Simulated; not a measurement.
# Optical response of ZnGeP2, part 2 of 2

Wanted: where ZnGeP2 starts to absorb, how strongly, and its refractive index. The cell comes from an older database entry, whose edges can differ from later determinations, mostly by under a per cent.

DFT, PBE, plane-wave PAW, default files, scalar-relativistic, independent-particle optical response without local fields.

So far. Step 2 (Ground state and bands): There is a gap, 1.34 eV on the path, so no carriers' term is needed. The cell is left with a pressure of 2.3 GPa and forces up to 0.71 eV/Å, as it stands unrelaxed at this level.

The database entry behind the starting cell differs from later determinations by our own check (c about 0.5 % long), so it need not match the best structure at ambient conditions.

## (3) Spectrum (continued)

Values under 1 per cm are given as 1. The absorption coefficient by photon energy:

| photon energy (eV) | E ∥ x or y (1/cm) | E ∥ z (1/cm) |
| --- | --- | --- |
| 0.00 | 1 | 1 |
| 1.00 | 1 | 1 |
| 2.00 | 42644 | 56845 |
| 3.00 | 4.6e5 | 4.4e5 |
| 4.00 | 9.9e5 | 1.3e6 |
| 5.00 | 1.4e6 | 1.2e6 |
| 6.00 | 1.7e6 | 1.7e6 |
| 7.00 | 1.7e6 | 1.7e6 |
| 8.00 | 1.6e6 | 1.6e6 |
| 9.00 | 1.6e6 | 1.6e6 |
| 10.00 | 1.5e6 | 1.5e6 |
| 11.00 | 1.5e6 | 1.5e6 |
| 12.00 | 1.4e6 | 1.4e6 |
| 13.00 | 1.2e6 | 1.3e6 |
| 14.00 | 1.1e6 | 1.1e6 |

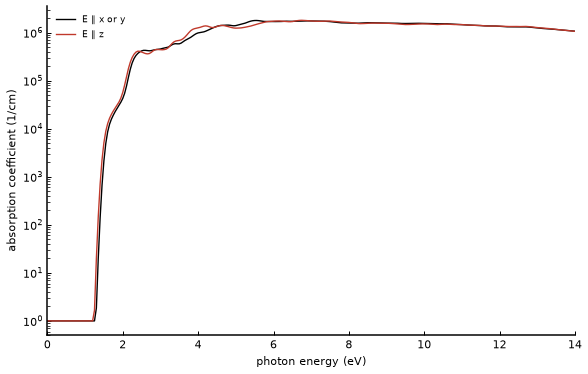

Absorption coefficient, plotted against photon energy.

Table of refractive index n and extinction k by photon energy:

| photon energy (eV) | n, E ∥ x or y | k, E ∥ x or y | n, E ∥ z | k, E ∥ z |
| --- | --- | --- | --- | --- |
| 0 | 3.48 | 0 | 3.53 | 0 |
| 1 | 3.62 | 0 | 3.69 | 0 |
| 2 | 4.45 | 0.210 | 4.65 | 0.280 |
| 3 | 3.84 | 1.50 | 3.94 | 1.44 |
| 4 | 3.77 | 2.43 | 3.59 | 3.09 |
| 5 | 2.66 | 2.76 | 2.19 | 2.44 |
| 6 | 1.60 | 2.79 | 1.80 | 2.84 |
| 7 | 1.07 | 2.46 | 1.07 | 2.46 |
| 8 | 0.779 | 1.95 | 0.699 | 2.01 |
| 9 | 0.653 | 1.73 | 0.628 | 1.72 |
| 10 | 0.531 | 1.53 | 0.561 | 1.50 |
| 11 | 0.402 | 1.31 | 0.439 | 1.32 |
| 12 | 0.352 | 1.11 | 0.387 | 1.12 |
| 13 | 0.291 | 0.947 | 0.296 | 0.965 |
| 14 | 0.279 | 0.754 | 0.280 | 0.750 |

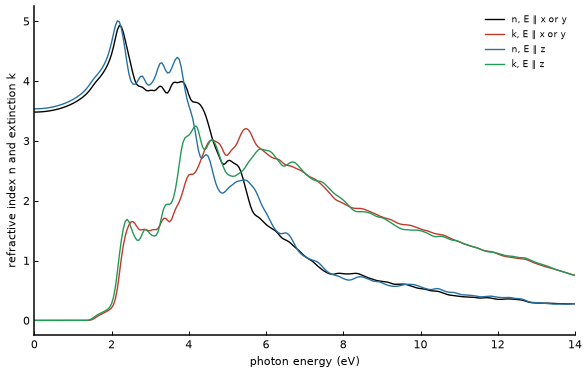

Refractive index n and extinction k, plotted against photon energy.

The reflectivity at normal incidence has structure finer than the step of the table below, so its rows give means over 0.5 eV, whole bins alone (the curve runs from 0 to 14 eV). Peaks (eV: height): E ∥ x or y 2.30: 45.5, 7.45: 60.2, 10.75: 56.8; E ∥ z 2.25: 46.3, 4.20: 54.7, 7.60: 60.7, 11.05: 53.9, 12.90: 55.1.

Reflectivity at normal incidence against photon energy; means over each step:

| photon energy (eV) | E ∥ x or y (%) | E ∥ z (%) |
| --- | --- | --- |
| 0.5 | 31.0 | 31.6 |
| 1.0 | 32.3 | 33.0 |
| 1.5 | 35.1 | 36.0 |
| 2.0 | 40.7 | 42.1 |
| 2.5 | 43.5 | 42.6 |
| 3.0 | 40.4 | 41.3 |
| 3.5 | 42.3 | 46.2 |
| 4.0 | 46.8 | 53.3 |
| 4.5 | 51.0 | 52.1 |
| 5.0 | 50.6 | 46.9 |
| 5.5 | 56.3 | 48.0 |
| 6.0 | 56.0 | 54.7 |
| 6.5 | 56.4 | 55.4 |
| 7.0 | 58.3 | 58.6 |
| 7.5 | 59.7 | 59.7 |
| 8.0 | 55.3 | 59.0 |
| 8.5 | 53.9 | 54.4 |
| 9.0 | 54.5 | 55.2 |
| 9.5 | 53.6 | 52.2 |
| 10.0 | 54.6 | 51.8 |
| 10.5 | 55.5 | 51.9 |
| 11.0 | 56.3 | 53.3 |
| 11.5 | 54.5 | 52.6 |
| 12.0 | 53.3 | 50.9 |
| 12.5 | 52.2 | 51.2 |
| 13.0 | 54.4 | 54.6 |
| 13.5 | 52.3 | 53.4 |

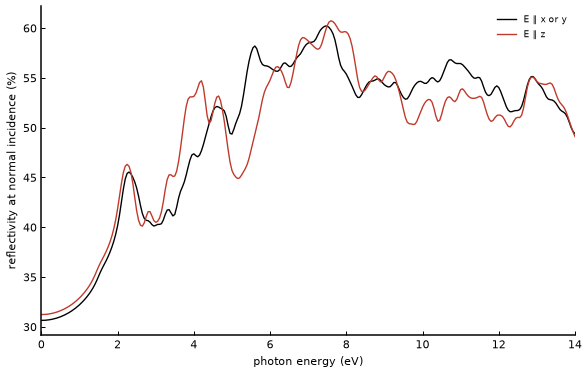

Reflectivity at normal incidence against photon energy.

Optical constants at common wavelengths, from n + ik = √ε:

| wavelength (nm) | n xy | k xy | R (%) xy | 1/α xy | n z | k z | R (%) z | 1/α z |
| --- | --- | --- | --- | --- | --- | --- | --- | --- |
| 1064 | 3.69 | 0.000 | 32.9 | over 1 mm | 3.76 | 0.000 | 33.6 | over 1 mm |
| 800 | 3.95 | 0.031 | 35.5 | 2.0 µm | 4.05 | 0.056 | 36.4 | 1.1 µm |
| 633 | 4.37 | 0.186 | 39.4 | 271 nm | 4.54 | 0.230 | 40.9 | 218 nm |
| 450 | 3.90 | 1.510 | 40.7 | 24 nm | 4.08 | 1.387 | 41.1 | 26 nm |
| 405 | 3.84 | 1.514 | 40.3 | 21 nm | 3.99 | 1.418 | 40.7 | 23 nm |
| 365 | 3.81 | 1.705 | 41.5 | 17 nm | 4.18 | 1.926 | 45.3 | 15 nm |
| 308 | 3.73 | 2.436 | 47.3 | 10 nm | 3.54 | 3.114 | 53.3 | 7.9 nm |

Rows near the edge hang on the gap, which this functional as a rule makes too small, and phonon-assisted absorption is left out.

At 1064 nm the birefringence n(z) − n(x) is +0.072: the crystal is uniaxial positive at this level.

The f-sum over the summed bands holds 32.8 of the cell's 72 electrons outside the frozen cores, 22 of which lie in bands more than 12 eV below the Fermi level, whose transitions come at higher energies. Up to 14 eV the strength has a mean oscillator energy of 4.7 eV, close to the main peak.

## (4) Results

| Item | Value |
| --- | --- |
| gap on the path | 1.34 eV |
| least direct gap on the path | 1.49 eV |
| electronic dielectric constant ε∞, mean over x, y and z (by symmetry where fewer were run) (independent particles) | 12.2 |
| absorption onset, first axis (α over 10⁴ cm⁻¹, or the direct gap if that lies higher) | 1.62 eV |
| main peak of Im epsilon, first axis | 4.43 eV |
| photocurrent from vertical transitions in a film 500 nm thick on a perfect mirror (two passes), AM1.5G, no front reflection, all carriers collected | 25.4 mA/cm² |

In words: At this level (PBE, independent particles) ZnGeP2 has a mean ε∞ = 12.2 and n = 3.57 at 1550 nm (E ∥ x); absorption sets in near 1.6 eV, and Im ε peaks at 4.4 eV (E ∥ x). The gap is indirect (1.34 eV), so absorption without phonons can begin only at the direct gap of 1.49 eV. The absorption coefficient passes 10⁴ cm⁻¹ at 1.62 eV, in the infrared, so it absorbs across the visible. Distinct maxima of Im ε, read by a parabola through the highest points, lie at 2.47 eV (14), 4.43 eV (20) and 5.31 eV (16) for E ∥ x or y. The static values by axis are 12.11 (xy), 12.48 (z). The f-sum over the summed bands holds 32.8 of the cell's 72 electrons outside the frozen cores, 22 of which lie in bands more than 12 eV below the Fermi level, whose transitions come at higher energies. Up to 14 eV the strength has a mean oscillator energy of 4.7 eV, close to the main peak. At 1064 nm the birefringence n(z) − n(x) is +0.072: the crystal is uniaxial positive at this level. Excitons and phonon-assisted transitions are missing, and so are local fields; PBE gaps are as a rule too small, which pulls the onset down and ε∞ up. In the base run ε includes the program's bounded estimate of what the bands above those summed add.

What the underlying runs cost (PBE, ZnGeP2, 8 atoms, k-mesh 6×6×6, cutoff 420 eV), all on 4 threads of Intel Xeon at 2.50GHz (Skylake/Cascade Lake), shared host:

| run | dense mesh | wall time |
| --- | --- | --- |
| SCF and bands | – | 17 s |
| SCF and optical response | 6×6×6 | 2.2 min |

[Hosts, paths, dates, database ids (printed as entryN), source tags and the programs' standing remarks are cut or masked in the printed files.]
